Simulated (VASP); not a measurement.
# InSbN2: energy above the fitted minimum against volume, fitted and tested on a withheld row

System: InSbN2, 1 Sb, 1 In and 2 N in the cell, space group P3m1. It takes the structure of a Materials Project entry for InGaN2 (space group 156 there), with some of its atoms replaced by other elements, volume scaled by an estimate. From the study “InSbN2: structure and properties in VASP”.

Method: Birch-Murnaghan fit, LDA; plane waves and PAW; invented cell (VASP 6.6.1). Spin-orbit coupling is left out, and with elements this heavy it would split and shift bands near the Fermi level. The k-sampling is coarse for a metal, so the Fermi level, pressures and the shape of the cell carry errors. All values are for a static lattice at zero temperature.

Computed values, one withheld:

```csv
volume (Å³/atom),energy above the fitted minimum (eV/atom)
15.194,0.02575
15.518,0.01118
15.841,?
16.164,0.00001
16.488,0.00219
16.811,0.00888
17.134,0.01958
```

Fit the rows given and predict the energy above the fitted minimum at volume = 15.841 Å³/atom.

**Law.** Energy against volume follows the Birch–Murnaghan form, which is a polynomial in the Eulerian strain: third order, a cubic in t = (V/16.164)^(−2/3) − 1. In symbols, E = c0 + c1 t + c2 t² + c3 t³, with energy above the fitted minimum in eV/atom.

**Fit.** Least squares on 6 rows gives c0 = 1.0049e-5, c1 = 0.0174222, c2 = 14.0118 and c3 = 1.9915.

```csv
volume (Å³/atom),t,computed,fit,computed − fit
15.194,0.04212,0.02575,0.025751,-0.000001
15.518,0.027564,0.01118,0.011177,0.000003
16.164,0,0.00001,0.000010,0.000000
16.488,-0.013144,0.00219,0.002197,-0.000007
16.811,-0.025825,0.00888,0.008871,0.000009
17.134,-0.038107,0.01958,0.019583,-0.000003
```

The slope vanishes at t = -6.22e-4, so the minimum lies at V = 16.164 × (1 + t)^(−3/2) = 16.18 Å³/atom. There B = V d²E/dV² = (4/9)(1 + t)² (d²E/dt²) / V = 123 GPa.

**Prediction.** At volume = 15.841 Å³/atom, t = 0.013548, so the law predicts 0.002823 eV/atom. The computed value is 0.00281 eV/atom, 0.000013 below the prediction. The row lies between fitted rows, so this is an interpolation. The miss is 2.5 times the rms residual of the fit, 0.000005.

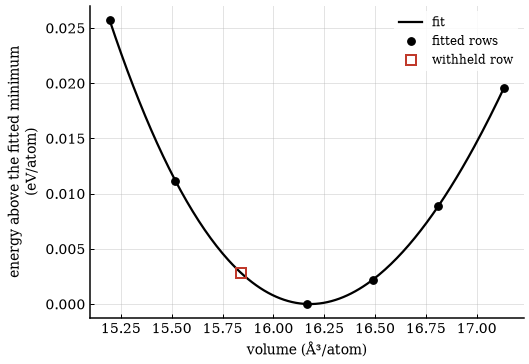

The rows, the fitted law and the withheld row.

Wall times in the study that this comes from, which may hold more runs than are used here (VASP, LDA, InSbN2, 4 atoms, cutoff 520 eV), all on 2 MPI ranks of Intel Xeon Platinum 8375C at 2.90GHz (Ice Lake), shared host:

| run | k-mesh | runs | wall time |
| --- | --- | --- | --- |
| cell relaxation | 5×5×3 | 1 | 70 s |
| cell relaxation | 6×6×4 | 1 | 86 s |
| SCF | 6×6×4 | 8 | 19 to 28 s each |
| SCF and bands | 6×6×4 | 1 | 1.8 min |
| SCF and DOS | 9×9×6 | 1 | 66 s |
| SCF and optical response | 9×9×6 | 1 | 1.8 min |

[Lines on the potential files, build, host, timing and source positions are cut from VASP's logs without a mark.]

[Logs are printed without paths, hosts, clocks, repeated set-up lines and the standing remarks that a program may print on its own settings, such as how far it seeks lower states.]

[Hosts, paths, dates, database ids (printed as entryN), source tags and the programs' standing remarks are cut or masked in the printed files.]

[A measured line is paired with the nearest computed mode of its activity, which favours agreement.]

[In band tables of VASP the shares of atoms and orbitals are scaled to a sum of 1 inside the atoms' spheres.]
